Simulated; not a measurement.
## Run report: CH5GaO2, geometry relaxation

System: CH5GaO2.
Method: RKS PBE0-D4/def2-TZVP.

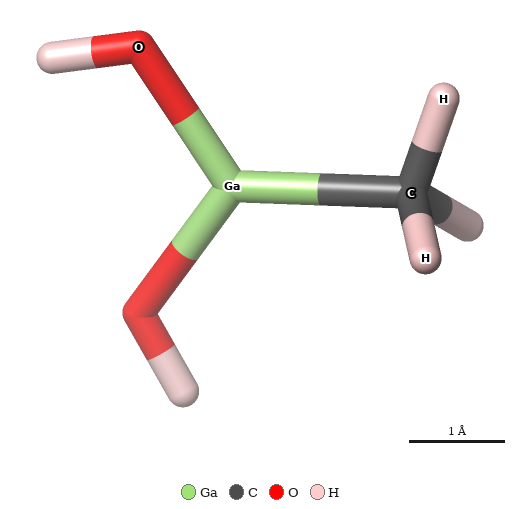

Figure 1. The starting structure (stick view, seen at a tilt). Sticks mark near contacts. Bond lengths as drawn: C–Ga 1.95 Å, C–H 1.09 Å, Ga–O 1.78 to 1.79 Å and H–O 0.96 Å.

## Input
```yaml
crystal:
  periodic: [false, false, false]
  atoms:
    - {symbol: Ga, position_ang: [-0.480842, -0.059691, 0.421925]}
    - {symbol: C, position_ang: [0.592742, 1.554763, 0.247281]}
    - {symbol: O, position_ang: [-2.162621, -0.140133, -0.163856]}
    - {symbol: O, position_ang: [0.017459, -1.605884, 1.184252]}
    - {symbol: H, position_ang: [1.543628, 1.329867, -0.238857]}
    - {symbol: H, position_ang: [0.057397, 2.297169, -0.344760]}
    - {symbol: H, position_ang: [0.806985, 1.978550, 1.230296]}
    - {symbol: H, position_ang: [-2.567750, -0.994926, 0.000129]}
    - {symbol: H, position_ang: [0.904704, -1.608693, 1.547207]}
basis:
  gaussian: {orbitals: def2-TZVP}
hamiltonian: {xc: pbe0, dispersion: d4}
relax: {f_tol: 0.005, max_steps: 200}
```

Run as:
```bash
dft run in.yaml --threads 8 --pin off --events-out ev --progress --plain --max-ram 19148MiB
```

## The program's output
```
Functional definition: PBE0
  name "PBE0"
  cite "Adamo & Barone, J. Chem. Phys. 110, 6158 (1999) doi:10.1063/1.478522"
  cite "Perdew, Burke & Ernzerhof, Phys. Rev. Lett. 77, 3865 (1996) doi:10.1103/PhysRevLett.77.3865"
  parent pbe
  parameter a = 0.25
  parameter kappa = 0.804
  parameter beta = 0.06672455060314922
  exchange = (1 - a)*pbe_x(kappa = kappa, mu = beta*pi^2/3) + a*exact_x
  correlation = pbe_c(beta = beta)
1115 factors; their error is unknown
mean field evaluation 1: about -57567.4239 eV, gradient 9.2e1 eV
mean field evaluation 2: about -57542.5487 eV, gradient 1.5e2 eV
mean field evaluation 4: about -57581.8973 eV, gradient 6.8e0 eV
mean field evaluation 8: about -57582.1918 eV, gradient 3.3e-1 eV
mean field evaluation 16: about -57582.1919 eV, gradient 3.2e-5 eV
mean field -57582.19193475 eV, -2116.1065229906 hartree, gradient 3.2e-5 eV, S^2 0.000000; 0 other end points of the search recorded, 0 dependent functions left out
the calculation of the forces begins
reference -57582.19196412 eV, -2116.1065240699 hartree; 29, 29 occupied and 142, 142 virtual orbitals, 1115 factors
relax step   1: F+E_penalty+E_count = -57582.31358851 eV  Δ(F+E_penalty+E_count) = +0.000e0 eV  max|allowed force component| = 7.137e-2 eV/Å  Δτ_max = 0.0000 Å  (27 SCF iters, accepted)
these checks for a lower state are left out or cut short: starts, cluster_reference, orbital_swaps, neighbouring_geometries, increment
1115 factors; their error is unknown
mean field -57582.19210592 eV, -2116.1065292810 hartree, gradient 2.1e-5 eV, S^2 0.000000; 0 other end points of the search recorded, 0 dependent functions left out
the calculation of the forces begins
reference -57582.19213529 eV, -2116.1065303603 hartree; 29, 29 occupied and 142, 142 virtual orbitals, 1115 factors
relax step   2: F+E_penalty+E_count = -57582.31376515 eV  Δ(F+E_penalty+E_count) = -1.766e-4 eV  max|allowed force component| = 4.448e-2 eV/Å  Δτ_max = 0.0221 Å  (31 SCF iters, accepted)
these checks for a lower state are left out or cut short: starts, cluster_reference, orbital_swaps, neighbouring_geometries, increment
1115 factors; their error is unknown
mean field -57582.19241435 eV, -2116.1065406155 hartree, gradient 2.1e-5 eV, S^2 0.000000; 0 other end points of the search recorded, 0 dependent functions left out
the calculation of the forces begins
reference -57582.19244372 eV, -2116.1065416948 hartree; 29, 29 occupied and 142, 142 virtual orbitals, 1115 factors
relax step   3: F+E_penalty+E_count = -57582.31407721 eV  Δ(F+E_penalty+E_count) = -3.121e-4 eV  max|allowed force component| = 2.500e-2 eV/Å  Δτ_max = 0.0095 Å  (31 SCF iters, accepted)
these checks for a lower state are left out or cut short: starts, cluster_reference, orbital_swaps, neighbouring_geometries, increment
1115 factors; their error is unknown
mean field evaluation 32: about -57581.9999 eV, gradient 9.1e-4 eV
mean field -57582.19239655 eV, -2116.1065399615 hartree, gradient 2.1e-5 eV, S^2 0.000000; 0 other end points of the search recorded, 0 dependent functions left out
the calculation of the forces begins
reference -57582.19242592 eV, -2116.1065410409 hartree; 29, 29 occupied and 142, 142 virtual orbitals, 1115 factors
relax step   4: F+E_penalty+E_count = -57582.31409342 eV  Δ(F+E_penalty+E_count) = -1.621e-5 eV  max|allowed force component| = 1.136e-2 eV/Å  Δτ_max = 0.0071 Å  (32 SCF iters, accepted)
these checks for a lower state are left out or cut short: starts, cluster_reference, orbital_swaps, neighbouring_geometries, increment
1115 factors; their error is unknown
mean field -57582.19245905 eV, -2116.1065422583 hartree, gradient 2.1e-5 eV, S^2 0.000000; 0 other end points of the search recorded, 0 dependent functions left out
the calculation of the forces begins
reference -57582.19248842 eV, -2116.1065433376 hartree; 29, 29 occupied and 142, 142 virtual orbitals, 1115 factors
relax step   5: F+E_penalty+E_count = -57582.31411460 eV  Δ(F+E_penalty+E_count) = -2.118e-5 eV  max|allowed force component| = 1.463e-2 eV/Å  Δτ_max = 0.0069 Å  (32 SCF iters, accepted)
these checks for a lower state are left out or cut short: starts, cluster_reference, orbital_swaps, neighbouring_geometries, increment
1115 factors; their error is unknown
mean field -57582.19247028 eV, -2116.1065426710 hartree, gradient 2.1e-5 eV, S^2 0.000000; 0 other end points of the search recorded, 0 dependent functions left out
the calculation of the forces begins
reference -57582.19249965 eV, -2116.1065437501 hartree; 29, 29 occupied and 142, 142 virtual orbitals, 1115 factors
relax step   6: F+E_penalty+E_count = -57582.31414354 eV  Δ(F+E_penalty+E_count) = -2.894e-5 eV  max|allowed force component| = 3.935e-3 eV/Å  Δτ_max = 0.0046 Å  (34 SCF iters, accepted)
1115 factors; their error is unknown
mean field evaluation 64: about -57581.9998 eV, gradient 4.4e-1 eV
```

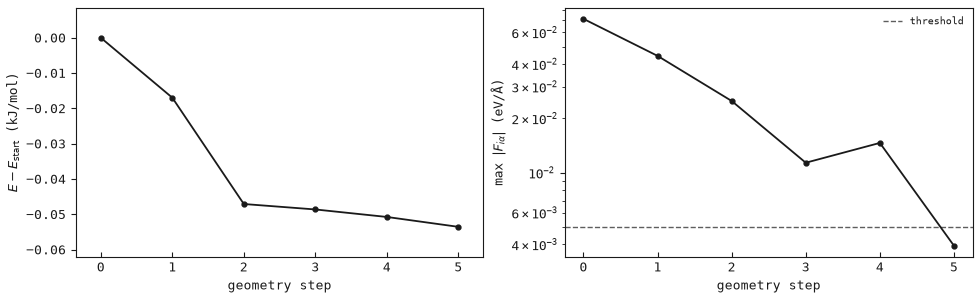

Figure 2. Progress of the relaxation, step by step (the first geometry is step 0 here and step 1 in the log).

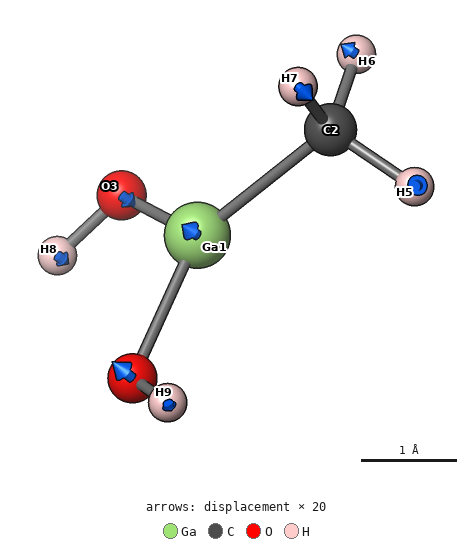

Figure 3. The starting structure with the displacements as blue arrows, magnified 20 times (ball-and-stick view, seen at a tilt). The two geometries are laid on each other by the best rigid fit. O4 moves most after the best rigid fit: 0.016 Å. Largest moves by element: O 0.016 Å, H 0.013 Å, Ga 0.013 Å, C 0.001 Å. After 5 geometry steps the energy has fallen by 0.05 kJ/mol. The largest force component goes from 0.071 to 0.0039 eV/Å. (Atoms are counted from 1 in the order of the input.)

```
mean field -57582.19247028 eV, -2116.1065426710 hartree, gradient 2.1e-5 eV, S^2 0.000000; 1 other end points of the search recorded, 0 dependent functions left out
the calculation of the forces begins
reference -57582.19249965 eV, -2116.1065437501 hartree; 29, 29 occupied and 142, 142 virtual orbitals, 1115 factors
Total energy: -57582.31417290 eV, -2116.1110151599 hartree
Atom 0 at    -0.483884    -0.056346     0.433744 Å, force     0.003935     0.003222     0.000299 eV/Å
Atom 1 at     0.592800     1.555425     0.247484 Å, force    -0.002637    -0.002281    -0.000202 eV/Å
Atom 2 at    -2.157720    -0.143546    -0.172413 Å, force    -0.001177    -0.001523     0.000177 eV/Å
Atom 3 at     0.010897    -1.600504     1.197410 Å, force    -0.001115     0.001426    -0.000890 eV/Å
Atom 4 at     1.537666     1.331305    -0.250376 Å, force    -0.000062    -0.000377     0.000100 eV/Å
Atom 5 at     0.051433     2.299724    -0.336323 Å, force    -0.000160     0.000192     0.000223 eV/Å
Atom 6 at     0.819520     1.975264     1.229295 Å, force     0.000558    -0.000753     0.000064 eV/Å
Atom 7 at    -2.564254    -0.997587    -0.007453 Å, force     0.000515     0.000505    -0.000324 eV/Å
Atom 8 at     0.905244    -1.612713     1.542248 Å, force     0.000144    -0.000411     0.000554 eV/Å
Dipole moment:     0.437263     0.140451     0.115794 e Å
```

## Trajectory as extended XYZ (Å, eV, eV/Å), 6 frames, from step=1 to step=6
```
9
Properties=species:S:1:pos:R:3:forces:R:3 step=1 energy=-57582.31359
Ga   -0.4808   -0.0597    0.4219   -0.0150  -0.0227   0.0714
C     0.5927    1.5548    0.2473    0.0104   0.0018  -0.0276
O    -2.1626   -0.1401   -0.1639    0.0198  -0.0057  -0.0153
O     0.0175   -1.6059    1.1843   -0.0183   0.0406  -0.0240
H     1.5436    1.3299   -0.2389    0.0014   0.0128   0.0026
H     0.0574    2.2972   -0.3448    0.0026  -0.0054   0.0003
H     0.8070    1.9786    1.2303   -0.0029  -0.0137   0.0016
H    -2.5678   -0.9949    0.0001   -0.0035  -0.0041   0.0013
H     0.9047   -1.6087    1.5472    0.0054  -0.0037  -0.0103
9
Properties=species:S:1:pos:R:3:forces:R:3 step=2 energy=-57582.31376
Ga   -0.4879   -0.0525    0.4416    0.0184  -0.0412  -0.0445
C     0.5926    1.5555    0.2484   -0.0072   0.0095   0.0146
O    -2.1596   -0.1434   -0.1709    0.0031   0.0067   0.0207
O     0.0149   -1.6041    1.1875   -0.0075   0.0294   0.0089
H     1.5417    1.3260   -0.2391   -0.0058  -0.0077   0.0041
H     0.0576    2.2956   -0.3466   -0.0019  -0.0017   0.0041
H     0.8109    1.9835    1.2286    0.0059   0.0083  -0.0016
H    -2.5661   -0.9969   -0.0029    0.0010  -0.0014  -0.0033
H     0.9076   -1.6127    1.5371   -0.0061  -0.0020  -0.0029
9
Properties=species:S:1:pos:R:3:forces:R:3 step=3 energy=-57582.31408
Ga   -0.4847   -0.0556    0.4332    0.0027  -0.0235   0.0044
C     0.5928    1.5553    0.2479   -0.0003   0.0041  -0.0026
O    -2.1607   -0.1422   -0.1679    0.0067   0.0008   0.0032
O     0.0147   -1.6038    1.1884   -0.0085   0.0250  -0.0043
H     1.5426    1.3280   -0.2391   -0.0017   0.0009   0.0020
H     0.0573    2.2963   -0.3457    0.0002  -0.0021   0.0016
H     0.8094    1.9813    1.2293    0.0014  -0.0010   0.0001
H    -2.5663   -0.9965   -0.0020   -0.0004  -0.0012  -0.0010
H     0.9067   -1.6117    1.5395    0.0000  -0.0030  -0.0034
9
Properties=species:S:1:pos:R:3:forces:R:3 step=4 energy=-57582.31409
Ga   -0.4818   -0.0577    0.4347   -0.0062   0.0097  -0.0063
C     0.5923    1.5549    0.2475   -0.0094   0.0030  -0.0044
O    -2.1568   -0.1395   -0.1700    0.0036  -0.0093   0.0052
O     0.0133   -1.6027    1.1949   -0.0016  -0.0114   0.0047
H     1.5404    1.3312   -0.2438    0.0080   0.0009  -0.0018
H     0.0511    2.2941   -0.3430    0.0041   0.0007   0.0018
H     0.8110    1.9800    1.2286    0.0052   0.0035   0.0045
H    -2.5653   -0.9926   -0.0053   -0.0025   0.0003  -0.0019
H     0.9075   -1.6167    1.5399   -0.0012   0.0024  -0.0017
9
Properties=species:S:1:pos:R:3:forces:R:3 step=5 energy=-57582.31412
Ga   -0.4839   -0.0565    0.4337   -0.0019   0.0011   0.0002
C     0.5928    1.5557    0.2474    0.0146  -0.0070   0.0090
O    -2.1587   -0.1441   -0.1704    0.0033   0.0075  -0.0024
O     0.0110   -1.6013    1.1963   -0.0035   0.0062  -0.0039
H     1.5400    1.3316   -0.2465   -0.0098  -0.0033  -0.0016
H     0.0534    2.2988   -0.3393   -0.0046   0.0047  -0.0031
H     0.8175    1.9777    1.2290   -0.0084  -0.0043  -0.0042
H    -2.5661   -0.9979   -0.0067    0.0046  -0.0022   0.0027
H     0.9057   -1.6130    1.5400    0.0055  -0.0027   0.0034
9
Properties=species:S:1:pos:R:3:forces:R:3 step=6 energy=-57582.31414
Ga   -0.4839   -0.0563    0.4337    0.0039   0.0032   0.0003
C     0.5928    1.5554    0.2475   -0.0026  -0.0023  -0.0002
O    -2.1577   -0.1435   -0.1724   -0.0012  -0.0015   0.0002
O     0.0109   -1.6005    1.1974   -0.0011   0.0014  -0.0009
H     1.5377    1.3313   -0.2504   -0.0001  -0.0004   0.0001
H     0.0514    2.2997   -0.3363   -0.0002   0.0002   0.0002
H     0.8195    1.9753    1.2293    0.0006  -0.0008   0.0001
H    -2.5643   -0.9976   -0.0075    0.0005   0.0005  -0.0003
H     0.9052   -1.6127    1.5422    0.0001  -0.0004   0.0006
```

## Key numbers

```json
{"quantity": "outcome", "value": "converged"}
{"quantity": "total energy", "value": "−57582.3142 eV"}
{"quantity": "mean-field energy", "value": "−57582.1925 eV"}
{"quantity": "dispersion energy", "value": "−0.1217 eV"}
{"quantity": "SCF solution under orbital rotations", "value": "stable"}
{"quantity": "largest force (length of the vector) at the end", "value": "0.005 eV/Å"}
{"quantity": "dipole moment", "value": "2.27 D"}
{"quantity": "hardware", "value": "8 threads of Arm Neoverse N1, 23 GiB of memory available, shared host"}
{"quantity": "wall time", "value": "15 s (CPU time 96 s)"}
{"quantity": "peak memory", "value": "0.48 GiB"}
```
